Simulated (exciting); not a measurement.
# The B K edge of BP from the Bethe–Salpeter equation

BP (space group P6₃mc, No. 186), with a = 3.188 Å and c = 5.290 Å. The absorbing B atom has four P at 1.96 to 1.98 Å as nearest neighbours. The B K edge comes from the Bethe–Salpeter equation on LDA bands in exciting, an all-electron program, with 18 empty bands on 5 × 5 × 3 k-points and a Lorentzian half width of 0.45 eV. The curves differ in how much of the interaction between the excited electron and the core hole they keep.

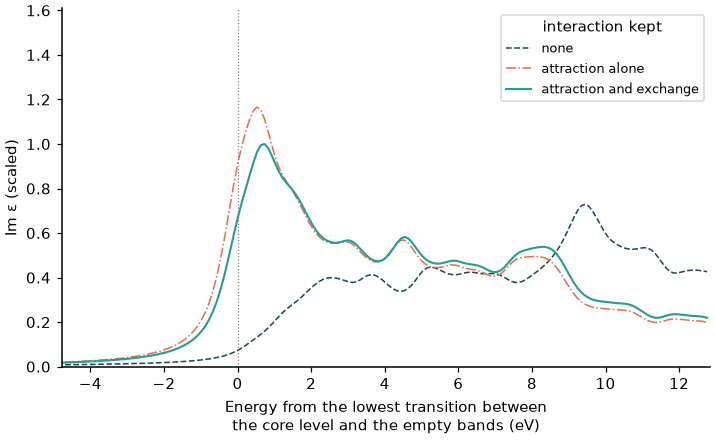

In the range drawn the curve without any interaction is highest at 9.4 eV, the one with the full interaction at 0.7 eV. Of the absorption drawn, the part below 3 eV rises from 16 to 41 %: the attraction between the electron and the hole moves weight down. The first bright line lies 0.4 eV below the plot's zero, too little on such a mesh to tell whether the core hole binds the electron. On 75 k-points such energies aren't converged. The exchange part pushes the other way: without it the part below 3 eV would be 45 %. Small wiggles at higher energy come partly from the coarse mesh. The computed onset is no measured edge energy, so only energy differences are shown. This is not the usual form of BP, which has the space group F4̄3m.

Measured cost of this study's runs, whether or not they are used above (exciting, LDA, LAPW, BP, 4 atoms, k-mesh 5×5×3), on shared hosts:

| run | empty bands | hardware | runs | wall time |
| --- | --- | --- | --- | --- |
| SCF | – | 2 MPI ranks of Arm Neoverse V1 | 2 | 42 to 45 s each |
| core-level BSE | 18 | 2 MPI ranks of Arm Neoverse V1 | 1 | 16 min |
| independent-particle core spectrum, from stored matrix elements | 18 | 2 threads of Arm Neoverse V1 | 1 | 1.5 s |
| core-level BSE without exchange, from stored matrix elements | 18 | 2 threads of Arm Neoverse V1 | 1 | 21 s |

Each time is that of one step. Some steps read the files of earlier runs, which need not all be listed here.
